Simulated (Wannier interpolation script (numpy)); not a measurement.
# How Au turns charge current into spin current

Gold (Au) (space group Fm3̄m, No. 225), a = 4.070 Å. PBE with spin–orbit coupling in Quantum ESPRESSO, Wannier interpolation from 6 × 6 × 6 to 132 × 132 × 132 k-points, with Fermi occupations at 300 K. σ^z_xy is the flow along x of spin along z, driven by a field along y. Values are in (ħ/e) S/cm and double in the other common unit, ħ/2e. In this cubic crystal one number holds for every such set of perpendicular axes, up to the sign.

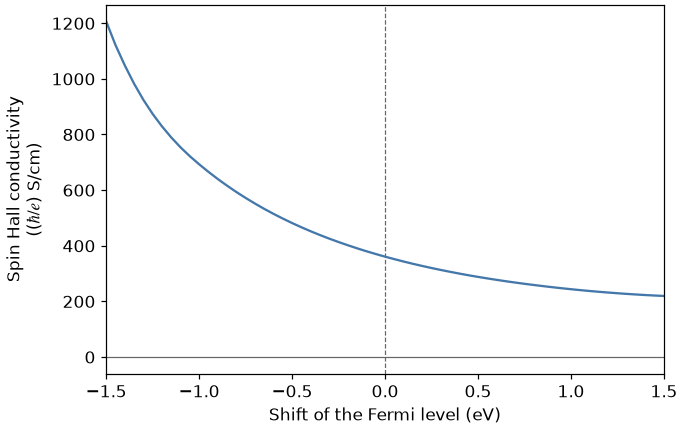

At the Fermi level the spin Hall conductivity is 361 (ħ/e) S/cm. Moving the Fermi level by 0.1 eV either way leaves it at 343 to 380 (ħ/e) S/cm. It keeps its sign over the range shown. The curve lies farthest from zero at −1.50 eV, the edge of the range, with 1210 (ħ/e) S/cm. Other potentials or Wannier functions can move such values by a tenth or more. Across the transition series the intrinsic value tends to be negative up to about half filling of the d shell and positive beyond. Au, with 11 valence electrons, follows that rule. The bands are held fixed while the Fermi level moves. This is the intrinsic part alone; skew scattering and side jump are left out.

Unless a measurement is named, the values are calculated.

Wall times in the study that this comes from, which may hold more runs than are used here (PBE, spin-orbit, Au, 1 atom, cutoff 884.4 eV), on shared hosts:

| program | run | k-mesh | hardware | wall time |
| --- | --- | --- | --- | --- |
| Quantum ESPRESSO's pw.x | SCF | 9×9×9 | 4 MPI ranks of Intel Xeon Platinum 8375C at 2.90GHz (Ice Lake) | 6.8 s |
| Quantum ESPRESSO's pw.x | states at fixed density | 6×6×6 | 4 MPI ranks of Intel Xeon Platinum 8375C at 2.90GHz (Ice Lake) | 38 s |
| Wannier interpolation script | sums over meshes up to 132×132×132 | 6×6×6 | 4 threads of Intel Xeon Platinum 8375C at 2.90GHz (Ice Lake) | 28 s |

Each time is that of one step. Some steps read the files of earlier runs, which need not all be listed here.
